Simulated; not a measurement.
# Charge state +1 of V_F (site 2) in CsCaF3 (Pm-3m), part 2 of 2

One charge state (+1) of a vacancy in CsCaF3 (Pm-3m), run in a cell of 60 host atoms with 1 F taken out.

Plane-wave PAW DFT, PBEsol; relaxation and single points of a defect supercell at fixed charge in a uniform background.

So far: Set-up; Relaxation, PBEsol.

### 3. Single point on the relaxed structure

Level of this step: plane-wave PAW DFT, PBEsol; single point of a charged defect supercell on the structure relaxed with PBEsol.

The relaxed structure is kept and the sampling changed to a 2×2×2 shifted mesh. This run also reports how far each state near the gap is spread.

The sampling is now a 2×2×2 shifted mesh.

qp1.point/input.yaml

```yaml
crystal:
  checkpoint: "../qp1.relax.run"
  host: checkpoint
total_charge: 1
basis:
  ecutwfc: 420
  xc_grid: 2
hamiltonian:
  xc: pbesol
kpoints:
  mp_grid: { grid: [2, 2, 2], shift: [0.5, 0.5, 0.5] }
scf:
  occupations: { method: fermi_dirac, width: 0.01 }
  max_iter: 80
output:
  forces: true
  eigenvalues: true
  charged_corrections:
    epsilon: 2.41
    static_epsilon: 9.75
    defect_position: [0.666667, 0.416667, 0.5]
  eigenstates: { localisation: true }
  populations: true
  band_densities: [{ bands: [v1, v1] }, { bands: [c1, c1] }]
  write_density: true
  write_potential: true
  volumetric_format: npy
checkpoint:
  read: "../qp1.relax.run"
  write: "../qp1.point.run"
  compress: false
  write_wavefunctions: false
  write_every: 100000
```

On the command line:

```console
dft run input.yaml --threads 4 --pin off --max-ram 7536MiB --backend cpu --events-out ev --progress --plain --runs-dir out
```

Numbers of over 12 decimals in the logs are rounded to 6 here.

The program printed:

```text
[...]
crystal.checkpoint: the structure is that of <dir>, a `relax` run, at its step 5: its result, under pbesol at a charge of 1 e; 59 atoms read, 0 with a starting moment; crystal.structure_sha256 for this input is
[...]
Crystal: 59 atoms, lattice volume = 1088.937 Å³
Basis set: ecut = 420 eV, 21293 PW (Γ), exchange–correlation on 144×180×128 points (8 copies of the dense FFT grid, shifted against one another)
Bands: 295, of which v1, the nominal top of the filled ones, is band 236 counted from 1 (235 counted from 0)
Symmetry: 1 space group operations
[...]
k-points: 4 of 8 (time reversal used)
[...]
Stability of the state it starts from, as read at its close in the unpolarized treatment: not read negative (Ritz values of 1 − χ₀K, real part plus size of imaginary part, from 1.0 to 1.4, by its mixing steps under no symmetry)
[...]
iter 1 solved again at ethr=9.29e-8 eV; its pass at ethr=3.10e-3 eV (dr2=4.38e-4 eV) is discarded
[...]
SCF iter   4: F=-116682.677238 eV  HF=-116682.677238 eV  |F-HF|=1.73e-8  |Δ(HF+E_count)|=   2.14e-7  Δρ=4.43e-6  dr2=8.71e-8  ethr=2.12e-11  ⟨swp⟩=9.8  Hψ=7855  notcnv=0
SCF 1 converged in 4 iterations: F = -116682.677238 eV  dr2 = 8.71e-8
[...]
SCF converged after 4 iterations
Free energy (F): -116682.677238 eV
[...]
Internal energy: -116682.677238 eV  (E = F + TS)
E sigma→0 (E₀):  -116682.677238 eV
Fermi energy:    5.869328 eV
[...]
--- Forces (eV/Å), atoms counted from 1 ---
  atom   1  Cs    -0.00151103     0.00123272    -0.00016994
  atom   2  Cs    -0.00055074    -0.00179368    -0.00006956
  [... 3 atoms left out ...]
  atom   6  Ca     0.00030265    -0.00075526    -0.00300006
  [... 2 atoms left out ...]
  atom   9  F     -0.00048765    -0.00029511    -0.00038529
  [... 1 atom left out ...]
  atom  11  F     -0.00064832     0.00173293     0.00340576
  [... 9 atoms left out ...]
  atom  21  Ca     0.00021630     0.00015298     0.00244345
  [... 2 atoms left out ...]
  atom  24  F     -0.00054402    -0.00031599     0.00074877
  [... 1 atom left out ...]
  atom  26  F     -0.00050585     0.00147218    -0.00374427
  [... 10 atoms left out ...]
  atom  37  F      0.00063021    -0.00050771    -0.00049635
  [... 3 atoms left out ...]
  atom  41  F     -0.00092770    -0.00191275     0.00335789
  [... 10 atoms left out ...]
  atom  52  F      0.00159330     0.00014099    -0.00019324
  [... 3 atoms left out ...]
  atom  56  F     -0.00063234    -0.00128888    -0.00428352
  [... 3 atoms left out ...]
  max |Σ_I F_I| component: 1.40e-5 eV/Å
--- Charged-cell corrections in eV (Makov–Payne, q = +1.000 e, ε = 2.410 of the electrons, 9.750 with the ions) ---
[...]
E_corr1          = +0.806253  (monopole, q²α_M/2εL)
  F Makov-Payne    = n/a  (the rows are of the electrons' constant alone; dft place-levels tells what screens the charge)
[...]
--- Band table (eV) ---
[...]
[... further k-points left out ...]
--- Löwdin populations: 59 sites ---
  site symbol       q [e]
     0     Cs      8.1082
     1     Cs      8.1062
  [... 3 atoms left out ...]
     5     Ca      8.2330
  [... 2 atoms left out ...]
     8      F      7.7651
  [... 1 atom left out ...]
    10      F      7.7651
  [... 9 atoms left out ...]
    20     Ca      8.2330
  [... 2 atoms left out ...]
    23      F      7.7651
  [... 1 atom left out ...]
    25      F      7.7651
  [... 10 atoms left out ...]
    36      F      7.7651
  [... 3 atoms left out ...]
    40      F      7.7651
  [... 10 atoms left out ...]
    51      F      7.7651
  [... 3 atoms left out ...]
    55      F      7.7651
  [... 3 atoms left out ...]
  spilling = 0.008248 (of n_electrons = 472.000000)
--- Band densities, each state counted as filled ---
  window                                       electrons  max residual (eV)  cut levels
  bands: [v1, v1]                               2.000000             2.8e-9           0
  bands: [c1, c1]                               2.000000             2.4e-4           0
```

Run time: 79 s. Hardware: 4 threads of Arm Neoverse V2, shared host; peak memory 5.2 GiB; 5.1 min of CPU time.

The column dr2 measures how far the density is from self-consistency, as an energy; F and HF (Harris–Foulkes) agree once it is small.

Under PBEsol at a 2×2×2 shifted mesh the largest force component on this structure is 0.00 eV/Å.

States next to the filling edge at the first k-point, on the run's own zero (eigenstates.tsv). The participation number counts the atoms that a state is spread over, of 59; bands count from 0.

```csv
spin,band,energy (eV),occupation,participation,largest share on,share
both,230,2.655,2.00,21.1,F27,0.09
both,231,2.659,2.00,24.4,F7,0.07
both,232,2.663,2.00,28.3,F22,0.06
both,233,2.674,2.00,16.7,F54,0.12
both,234,2.686,2.00,21.9,F39,0.08
both,235,2.703,2.00,19.0,F54,0.11
both,236,9.042,0.00,9.9,Ca6,0.20
both,237,10.495,0.00,51.8,F15,0.04
both,238,10.862,0.00,43.4,F15,0.06
both,239,11.052,0.00,13.8,Ca6,0.17
both,240,11.086,0.00,12.7,Ca6,0.18
```

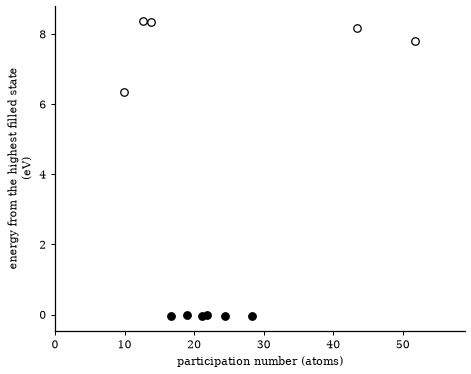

States next to the filling edge at the first k-point: energy against spread. Filled marks are occupied, open marks empty.

Under PBEsol at the first k-point of a 2×2×2 shifted mesh, the highest filled state is spread over 19 of 59 atoms, and the lowest empty one, 6.34 eV above it, is spread over 10 of 59 atoms.

Löwdin populations of the atoms near the centre, and their excess over far atoms of the same element, which can also hold differences between inequivalent host sites (the log counts sites from 0):

```csv
atom,distance from the centre (Å),electrons,excess
Ca6,2.36,8.233,-0.027
Ca21,2.37,8.233,-0.027
F9,3.00,7.765,0.000
F24,3.00,7.765,0.000
F37,3.01,7.765,0.000
F52,3.02,7.765,0.000
F11,3.02,7.765,0.000
F26,3.03,7.765,0.000
```

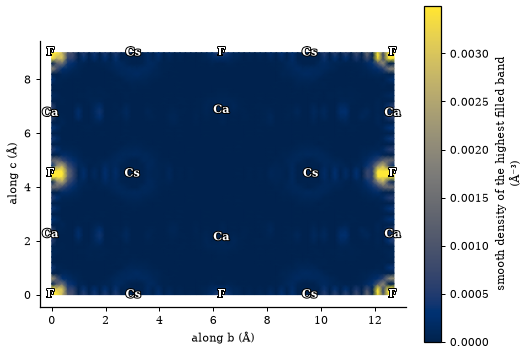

Smooth density of the highest filled band in the bc plane at fractional x = 0.667, through the centre, with atoms of Cs and Ca and F within 0.45 Å of it.

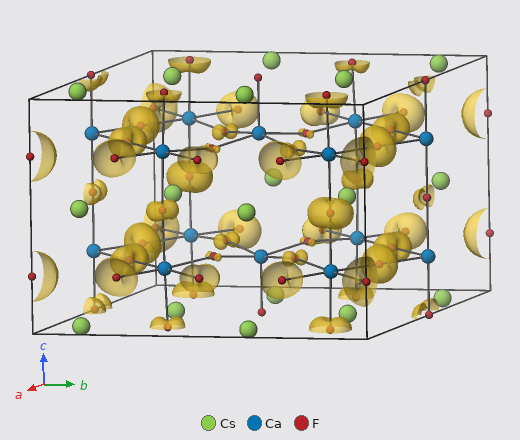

Surface of smooth density of the highest filled band = 0.01 Å⁻³, which holds about 70 % of the integral of its size.

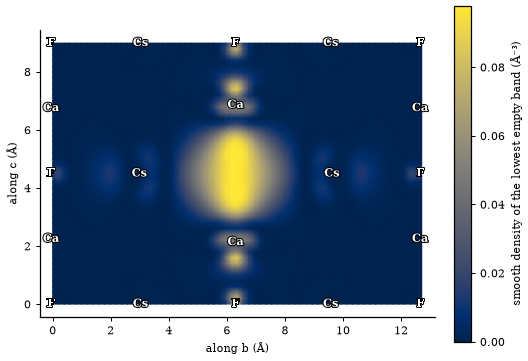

Smooth density of the lowest empty band in the bc plane at fractional x = 0.667, through the centre, with atoms of Cs and Ca and F within 0.45 Å of it.

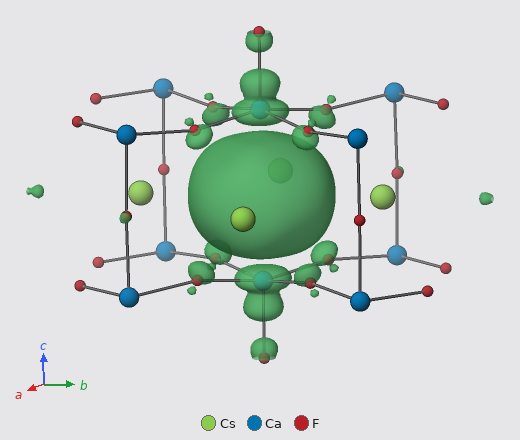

Surface of smooth density of the lowest empty band = 0.014 Å⁻³, which holds about 70 % of the integral of its size. Atoms within 5.5 Å of the centre are drawn.

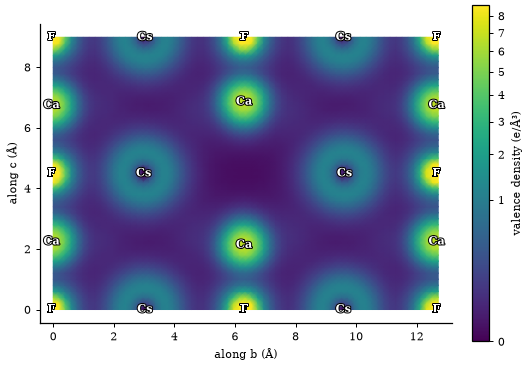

Valence density in the bc plane at fractional x = 0.667, through the centre, with atoms of Cs and Ca and F within 0.45 Å of it. It is the smooth field of the valence electrons, not physical close to the nuclei. The colour scale is stretched toward low values.

From the caveats of place-levels on the PBEsol run of this state at a 2×2×2 shifted mesh, each cut to its opening words:

- charge +1: its displacements don't fall off away from the defect: farther atoms stand 0.073 Å off the host's places

### 4. What came out

| Property | Result |
| --- | --- |
| charge | +1 |
| total moment | none, the run has no spin polarisation |
| energy gained in the first finished relaxation of this state as set up | 1.07 eV, from the randomly displaced start |
| largest displacement from the ideal sites | 0.19 Å |
| atoms nearest to the centre | Ca 2.36, Ca 2.37, F 3.00, F 3.00, F 3.01, F 3.02, F 3.02, F 3.03, F 3.03, F 3.03 Å |
| correction by place-levels, image charge and alignment (PBEsol) | 0.09 eV |
| highest filled state at the first k-point | spread over 19 of 59 atoms |
| lowest empty state at the first k-point | 6.34 eV above it, spread over 10 of 59 atoms |

What this shows: At charge +1 the cell relaxes by 1.07 eV from its start (a figure that depends in part on that start) in its first finished relaxation; after the last one (PBEsol) atoms stand up to 0.19 Å from the ideal sites; at the first k-point the highest filled state is spread over 19 of 59 atoms and the lowest empty one lies 6.34 eV above it. place-levels (PBEsol) holds charge +1 at 0 μB, and puts (+1/0) at 5.48 eV above the valence top, with a gap of 7.10 eV. The energy fell by 1.072 eV from the randomly displaced start; against the sites as typed, F24 ends farthest off, by 0.19 Å, once the mean shift is taken out. Against a neutral run at the same places, place-levels reads the difference in charge as narrow (0.87 Å where it is widest against the cell, wide from 1.56 Å); the carrier so read can be that of either run. Keep in mind: the images are only 9.0 Å apart; PBEsol makes the gap too small and tends to spread out bound carriers; spin–orbit coupling, which can matter with heavy atoms, is left out.

[Logs are printed without paths, hosts, clocks, repeated set-up lines and the standing remarks that a program may print on its own settings, such as how far it seeks lower states.]

[Hosts, paths, dates, database ids (printed as entryN), source tags and the programs' standing remarks are cut or masked in the printed files.]

[A defect's name tells the site on which it was built; relaxed atoms can leave that site.]

[For some hosts the program warned that the k-mesh of the response run may be too coarse for force constants and the static dielectric constant; such warnings are not shown here.]
